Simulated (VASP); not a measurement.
## Phonon calculation, with input and output: C (part 1 of 3)

- system: C (P6₃/mmc, 4 atoms in the cell)
- method: Kohn-Sham DFT of a periodic cell, PBE, VASP PAW PBE potentials, recommended, no spin polarisation (VASP 6.6.1)

The structure derives from an entry of the Crystallography Open Database. It belongs to a series of runs on one base structure; here: zone-centre phonons and field response.

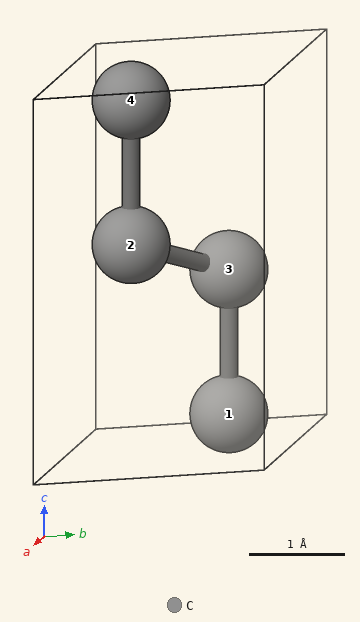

Figure 1. The structure as given in the input (ball-and-stick view of the cell of the calculation, seen slightly off an axis; atoms are numbered from 1 in the order of the input). Near neighbours in the crystal (not all of them lie inside the picture): C has 4 C at 1.54 to 1.57 Å.

## INCAR
```
SYSTEM = C
ALGO = Normal
EDIFF = 1E-8
ENCUT = 520
GGA = PE
IBRION = 8
ISIF = 2
ISMEAR = 0
LASPH = .True.
LCHARG = .True.
LEPSILON = .True.
LREAL = .False.
LWAVE = .False.
NELM = 80
NSW = 1
PREC = Accurate
SIGMA = 0.01
```

## KPOINTS
```
k-points
0
Gamma
  12 12 6
  0 0 0
```

## POSCAR
```
C
1.0
    2.5115635380      0.0000000000      0.0000000000
   -1.2557817690      2.1750778272      0.0000000000
    0.0000000000      0.0000000000      4.1803567947
C
4
Direct
    0.3333333333      0.6666666667      0.0627318021
    0.6666666667      0.3333333333      0.5627318021
    0.3333333333      0.6666666667      0.4372681979
    0.6666666667      0.3333333333      0.9372681979
```

Launch command:
```bash
cat potpaw_PBE.64/C/POTCAR > POTCAR
mpirun -np 1 vasp_std > vasp.out
```

## OSZICAR
```
N       E                     dE             d eps       ncg     rms          rms(c)
DAV:   1     0.318132686320E+02    0.31813E+02   -0.87081E+03  1832   0.129E+03
DAV:   2    -0.352242568112E+02   -0.67038E+02   -0.62263E+02  2692   0.219E+02
DAV:   3    -0.375180090184E+02   -0.22938E+01   -0.22807E+01  2372   0.379E+01
DAV:   4    -0.375371628457E+02   -0.19154E-01   -0.19137E-01  2268   0.395E+00
DAV:   5    -0.375374845524E+02   -0.32171E-03   -0.32163E-03  2384   0.463E-01    0.778E+00
DAV:   6    -0.365907724727E+02    0.94671E+00   -0.62707E-01  2016   0.640E+00    0.466E+00
DAV:   7    -0.362703188734E+02    0.32045E+00   -0.72800E-01  2020   0.708E+00    0.103E+00
DAV:   8    -0.362729934464E+02   -0.26746E-02   -0.13252E-02  2316   0.986E-01    0.574E-02
DAV:   9    -0.362730886341E+02   -0.95188E-04   -0.20819E-04  2196   0.139E-01    0.271E-02
DAV:  10    -0.362731318833E+02   -0.43249E-04   -0.41774E-05  2224   0.688E-02    0.380E-03
DAV:  11    -0.362731314369E+02    0.44643E-06   -0.84804E-07  2272   0.798E-03    0.798E-04
DAV:  12    -0.362731314474E+02   -0.10561E-07   -0.83536E-08  2400   0.293E-03    0.379E-04
DAV:  13    -0.362731314366E+02    0.10846E-07   -0.25456E-09  1532   0.465E-04    0.631E-05
DAV:  14    -0.362731314370E+02   -0.41439E-09   -0.28490E-10  1484   0.202E-04
   1 F= -.36273131E+02 E0= -.36273131E+02  d E =-.230204E-73
 Linear response reoptimize wavefunctions
DAV:   1    -0.362731314377E+02   -0.72419E-09   -0.19411E-11  1552   0.432E-05
DAV:   2    -0.362731314377E+02   -0.43201E-11   -0.34759E-12  1388   0.148E-05
 Linear response G [H, r] |phi>, progress :
  Direction:   1
       N       E                     dE             d eps       ncg     rms
RMM:   1    -0.660825758771E+02   -0.66083E+02   -0.47240E-01  4314   0.763E+01
RMM:   2    -0.528866449927E+02    0.13196E+02   -0.45650E+00  3005   0.192E+01
RMM:   3    -0.529411310109E+02   -0.54486E-01   -0.46936E-02  3254   0.197E+00
RMM:   4    -0.529437921262E+02   -0.26611E-02   -0.34887E-04  3474   0.307E-01
RMM:   5    -0.529439470388E+02   -0.15491E-03   -0.63897E-06  3469   0.533E-02
RMM:   6    -0.529439565474E+02   -0.95086E-05   -0.40865E-07  3510   0.113E-02
RMM:   7    -0.529439571914E+02   -0.64397E-06   -0.24773E-06  3488   0.324E-03
RMM:   8    -0.529439572346E+02   -0.43220E-07   -0.27949E-06  3154   0.163E-03
RMM:   9    -0.529439572169E+02    0.17703E-07   -0.71975E-07  2711   0.131E-03
RMM:  10    -0.529439571378E+02    0.79171E-07   -0.58687E-07  2555   0.126E-03
RMM:  11    -0.529439571208E+02    0.16911E-07   -0.57376E-05  2461   0.125E-03
RMM:  12    -0.529439571163E+02    0.45702E-08   -0.17363E-05  2435   0.124E-03
 Linear response G [H, r] |phi>, progress :
  Direction:   2
       N       E                     dE             d eps       ncg     rms
RMM:   1    -0.790546067641E+02   -0.79055E+02   -0.16688E+02  4155   0.719E+01
RMM:   2    -0.644740731105E+02    0.14581E+02   -0.35417E+00  3004   0.166E+01
RMM:   3    -0.644938094807E+02   -0.19736E-01   -0.46533E-02  3248   0.162E+00
RMM:   4    -0.644941301304E+02   -0.32065E-03   -0.78131E-04  3407   0.229E-01
RMM:   5    -0.644941399153E+02   -0.97849E-05   -0.28255E-05  3384   0.340E-02
RMM:   6    -0.644941402482E+02   -0.33281E-06   -0.21212E-06  3470   0.657E-03
RMM:   7    -0.644941402480E+02    0.17546E-09   -0.13728E-06  3386   0.193E-03
RMM:   8    -0.644941402460E+02    0.19437E-08   -0.17192E-06  2967   0.122E-03
RMM:   9    -0.644941402553E+02   -0.92137E-08    0.73489E-06  2493   0.112E-03
RMM:  10    -0.644941402749E+02   -0.19597E-07   -0.60755E-06  2396   0.112E-03
RMM:  11    -0.644941402637E+02    0.11196E-07    0.85551E-07  2330   0.112E-03
 Linear response G [H, r] |phi>, progress :
  Direction:   3
       N       E                     dE             d eps       ncg     rms
RMM:   1    -0.814869430463E+02   -0.81487E+02   -0.13038E+02  4258   0.750E+01
RMM:   2    -0.585933400730E+02    0.22894E+02   -0.44715E+00  3004   0.174E+01
RMM:   3    -0.586326853393E+02   -0.39345E-01   -0.47422E-02  3171   0.173E+00
RMM:   4    -0.586344652263E+02   -0.17799E-02   -0.55106E-04  3345   0.247E-01
RMM:   5    -0.586345546180E+02   -0.89392E-04   -0.29402E-05  3349   0.399E-02
RMM:   6    -0.586345586283E+02   -0.40103E-05   -0.13609E-05  3399   0.783E-03
RMM:   7    -0.586345589578E+02   -0.32952E-06   -0.14257E-05  3316   0.235E-03
RMM:   8    -0.586345589930E+02   -0.35189E-07   -0.10209E-05  2893   0.139E-03
RMM:   9    -0.586345590498E+02   -0.56791E-07   -0.21132E-05  2424   0.122E-03
RMM:  10    -0.586345590830E+02   -0.33187E-07   -0.29130E-05  2283   0.119E-03
RMM:  11    -0.586345591173E+02   -0.34357E-07    0.21559E-05  2219   0.118E-03
RMM:  12    -0.586345590576E+02    0.59715E-07   -0.26196E-05  2181   0.117E-03
 Linear response to external field (no local field effect), progress :
  Direction:   1
       N       E                     dE             d eps       ncg     rms          rms(c)
RMM:   1    -0.247662178864E+00   -0.24766E+00   -0.85887E-01  3543   0.338E+00
RMM:   2    -0.253925026143E+00   -0.62628E-02   -0.31133E-03  3061   0.450E-01
RMM:   3    -0.253978194707E+00   -0.53169E-04   -0.56453E-05  3142   0.424E-02
RMM:   4    -0.253979610652E+00   -0.14159E-05   -0.16759E-06  3193   0.673E-03
RMM:   5    -0.253979658973E+00   -0.48322E-07   -0.66116E-08  3069   0.110E-03
RMM:   6    -0.253979661211E+00   -0.22374E-08   -0.70491E-09  2280   0.254E-04
 Linear response to external field (no local field effect), progress :
  Direction:   2
       N       E                     dE             d eps       ncg     rms          rms(c)
RMM:   1    -0.341352761622E+00   -0.34135E+00   -0.11972E+00  3475   0.365E+00
RMM:   2    -0.348857930270E+00   -0.75052E-02   -0.37825E-03  3062   0.479E-01
RMM:   3    -0.348920533262E+00   -0.62603E-04   -0.70848E-05  3111   0.446E-02
RMM:   4    -0.348922295684E+00   -0.17624E-05   -0.21017E-06  3160   0.698E-03
RMM:   5    -0.348922357075E+00   -0.61391E-07   -0.93576E-08  2961   0.117E-03
RMM:   6    -0.348922359979E+00   -0.29036E-08   -0.18791E-08  2206   0.264E-04
 Linear response to external field (no local field effect), progress :
  Direction:   3
       N       E                     dE             d eps       ncg     rms          rms(c)
RMM:   1    -0.313815435780E+00   -0.31382E+00   -0.11731E+00  3450   0.335E+00
RMM:   2    -0.321750717409E+00   -0.79353E-02   -0.37012E-03  3046   0.432E-01
RMM:   3    -0.321823789474E+00   -0.73072E-04   -0.61446E-05  3069   0.402E-02
RMM:   4    -0.321825266689E+00   -0.14772E-05   -0.20541E-06  3122   0.589E-03
RMM:   5    -0.321825329392E+00   -0.62704E-07   -0.66719E-08  2882   0.972E-04
RMM:   6    -0.321825331633E+00   -0.22410E-08   -0.87054E-09  2038   0.222E-04
 Linear response to external field, progress :
  Direction:   1
       N       E                     dE             d eps       ncg     rms          rms(c)
RMM:   1    -0.294636503501E+00   -0.29464E+00   -0.10293E+00  7936   0.348E+00
RMM:   2    -0.301393145121E+00   -0.67566E-02   -0.33869E-03  6907   0.457E-01    0.973E-01
RMM:   3    -0.299385727354E+00    0.20074E-02   -0.26020E-03  6977   0.403E-01    0.576E-01
RMM:   4    -0.314339033255E+00   -0.14953E-01   -0.40188E-03  7010   0.511E-01    0.559E-02
RMM:   5    -0.315760289991E+00   -0.14213E-02   -0.93313E-05  7217   0.827E-02    0.448E-03
RMM:   6    -0.315757634525E+00    0.26555E-05   -0.13656E-06  7449   0.896E-03    0.263E-03
RMM:   7    -0.315793215483E+00   -0.35581E-04   -0.30871E-07  7368   0.592E-03    0.532E-04
RMM:   8    -0.315803314464E+00   -0.10099E-04   -0.40204E-08  7584   0.976E-04    0.995E-05
RMM:   9    -0.315803082741E+00    0.23172E-06   -0.13645E-07  6601   0.270E-04    0.230E-05
RMM:  10    -0.315802734156E+00    0.34859E-06   -0.71828E-08  4175   0.102E-04    0.722E-06
 Linear response to external field, progress :
  Direction:   2
       N       E                     dE             d eps       ncg     rms          rms(c)
RMM:   1    -0.294590661816E+00   -0.29459E+00   -0.10289E+00  7971   0.344E+00
RMM:   2    -0.301392972157E+00   -0.68023E-02   -0.33656E-03  6883   0.452E-01    0.973E-01
RMM:   3    -0.299389842475E+00    0.20031E-02   -0.25907E-03  6952   0.403E-01    0.576E-01
RMM:   4    -0.314329646152E+00   -0.14940E-01   -0.40177E-03  6990   0.510E-01    0.560E-02
RMM:   5    -0.315759104705E+00   -0.14295E-02   -0.91475E-05  7201   0.819E-02    0.446E-03
RMM:   6    -0.315756707157E+00    0.23975E-05   -0.13050E-06  7444   0.882E-03    0.261E-03
RMM:   7    -0.315794036392E+00   -0.37329E-04   -0.31127E-07  7401   0.575E-03    0.452E-04
RMM:   8    -0.315804679344E+00   -0.10643E-04    0.18985E-08  7608   0.102E-03    0.171E-04
RMM:   9    -0.315802822835E+00    0.18565E-05    0.34332E-07  6621   0.317E-04    0.460E-05
RMM:  10    -0.315802651174E+00    0.17166E-06   -0.94915E-09  6281   0.155E-04    0.439E-06
 Linear response to external field, progress :
  Direction:   3
       N       E                     dE             d eps       ncg     rms          rms(c)
RMM:   1    -0.313815435780E+00   -0.31382E+00   -0.11731E+00  3450   0.335E+00
RMM:   2    -0.321751195004E+00   -0.79358E-02   -0.37016E-03  3045   0.431E-01    0.104E+00
RMM:   3    -0.320830526795E+00    0.92067E-03   -0.18564E-03  2982   0.355E-01    0.617E-01
RMM:   4    -0.338032586158E+00   -0.17202E-01   -0.30303E-03  3039   0.463E-01    0.497E-02
RMM:   5    -0.339048189745E+00   -0.10156E-02   -0.53486E-05  3146   0.637E-02    0.928E-03
RMM:   6    -0.339205937169E+00   -0.15775E-03   -0.27492E-06  3212   0.137E-02    0.220E-03
RMM:   7    -0.339228769662E+00   -0.22832E-04   -0.11762E-07  3252   0.335E-03    0.870E-04
RMM:   8    -0.339241045816E+00   -0.12276E-04   -0.35675E-08  3235   0.188E-03    0.723E-05
RMM:   9    -0.339241730248E+00   -0.68443E-06   -0.80064E-09  2950   0.235E-04    0.372E-05
RMM:  10    -0.339241440841E+00    0.28941E-06   -0.51681E-08  2136   0.119E-04    0.615E-06
 Linear response DOF=           2
 Linear response progress:
  Degree of freedom:   1/  2
       N       E                     dE             d eps       ncg     rms          rms(c)
RMM:   1    -0.123187520843E+00   -0.12319E+00   -0.58707E-03 26288   0.252E+00
RMM:   2    -0.111800752646E+00    0.11387E-01   -0.20855E-03 17461   0.562E-01    0.180E-01
RMM:   3    -0.112250649870E+00   -0.44990E-03   -0.13430E-04 17156   0.153E-01    0.100E-01
RMM:   4    -0.113055825110E+00   -0.80518E-03   -0.13943E-04 16638   0.148E-01    0.138E-02
RMM:   5    -0.113013220383E+00    0.42605E-04   -0.29135E-05 18598   0.251E-02    0.252E-03
RMM:   6    -0.113003455572E+00    0.97648E-05   -0.62299E-06 18984   0.346E-03    0.574E-04
RMM:   7    -0.113002431085E+00    0.10245E-05   -0.12931E-05 19537   0.730E-04    0.133E-04
RMM:   8    -0.113001913552E+00    0.51753E-06   -0.68623E-07 19659   0.209E-04    0.426E-05
RMM:   9    -0.113001998564E+00   -0.85012E-07   -0.10344E-06 19614   0.890E-05    0.768E-06
RMM:  10    -0.113001954226E+00    0.44338E-07    0.23235E-07 19968   0.422E-05    0.308E-06
RMM:  11    -0.113001958497E+00   -0.42709E-08    0.19746E-07 18617   0.344E-05    0.539E-07
RMM:  12    -0.113001965031E+00   -0.65341E-08    0.29804E-07 15308   0.315E-05    0.170E-07
RMM:  13    -0.113001962045E+00    0.29865E-08    0.31333E-07 13408   0.307E-05    0.760E-08
 Linear response progress:
  Degree of freedom:   2/  2
       N       E                     dE             d eps       ncg     rms          rms(c)
RMM:   1    -0.141073759647E+00   -0.14107E+00    0.11321E-01  6057   0.289E+00
RMM:   2    -0.131419337940E+00    0.96544E-02   -0.54031E-03  3949   0.677E-01    0.186E-01
RMM:   3    -0.131318993904E+00    0.10034E-03   -0.15875E-03  4063   0.232E-01    0.979E-02
RMM:   4    -0.131510797160E+00   -0.19180E-03   -0.18026E-04  4168   0.816E-02    0.440E-02
RMM:   5    -0.131685407091E+00   -0.17461E-03   -0.88761E-05  4080   0.455E-02    0.698E-03
RMM:   6    -0.131646207465E+00    0.39200E-04   -0.60851E-06  4297   0.108E-02    0.120E-03
RMM:   7    -0.131641017598E+00    0.51899E-05    0.20899E-06  4294   0.168E-03    0.583E-04
RMM:   8    -0.131639336614E+00    0.16810E-05   -0.12837E-06  4280   0.134E-03    0.182E-04
RMM:   9    -0.131639729942E+00   -0.39333E-06   -0.62660E-07  4408   0.345E-04    0.620E-05
RMM:  10    -0.131639894611E+00   -0.16467E-06   -0.63633E-07  4332   0.219E-04    0.299E-05
RMM:  11    -0.131639928245E+00   -0.33634E-07   -0.10305E-06  4481   0.819E-05    0.537E-06
RMM:  12    -0.131639943840E+00   -0.15595E-07   -0.89179E-07  4570   0.528E-05    0.237E-06
RMM:  13    -0.131639949691E+00   -0.58513E-08   -0.59027E-07  4431   0.387E-05    0.358E-07
RMM:  14    -0.131639950646E+00   -0.95501E-09   -0.50632E-07  3514   0.355E-05    0.259E-07
RMM:  15    -0.131639950737E+00   -0.90722E-10   -0.39535E-07  3405   0.353E-05    0.356E-08
 Linear response finished
```

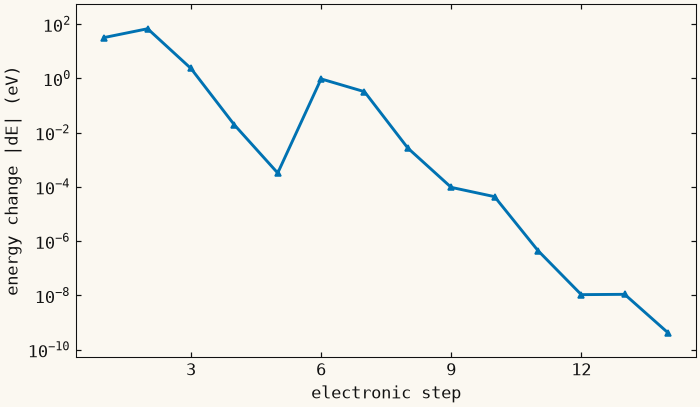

Figure 2. Convergence of the self-consistent field: energy change |dE| against the electronic step. It takes 14 electronic steps. The density is held fixed in the first few steps, and dE rises again when its update begins.

## Parts of OUTCAR
```
SYSTEM = C
   EDIFF = 1E-8
   ENCUT = 520
   GGA = PE
   IBRION = 8
   ISIF = 2
   ISMEAR = 0
   LASPH = .True.
   LEPSILON = .True.
   LREAL = .False.
   NELM = 80
   NSW = 1
   PREC = Accurate

 ion  position               nearest neighbor table
   1  0.333  0.667  0.063-   4 1.54   4 1.54   4 1.54   3 1.57
   2  0.667  0.333  0.563-   3 1.54   3 1.54   3 1.54   4 1.57
   3  0.333  0.667  0.437-   2 1.54   2 1.54   2 1.54   1 1.57
   4  0.667  0.333  0.937-   1 1.54   1 1.54   1 1.54   2 1.57

  LATTYP: Found a hexagonal cell.
 ALAT       =     2.5115635380
 C/A-ratio  =     1.6644439734

  Lattice vectors:

 A1 = (   2.5115635380,   0.0000000000,   0.0000000000)
 A2 = (  -1.2557817690,   2.1750778272,   0.0000000000)
 A3 = (   0.0000000000,   0.0000000000,   4.1803567947)

Analysis of symmetry for initial positions (statically):
=====================================================================
 Subroutine PRICEL returns:
 Original cell was already a primitive cell.

 Routine SETGRP: Setting up the symmetry group for a
 hexagonal supercell.
```

Time and hardware: the PBE phonon run behind this took 2.6 min (wall time) on one MPI rank of Intel Xeon 6975P-C (Granite Rapids). The host was shared with other jobs, which can slow a run.
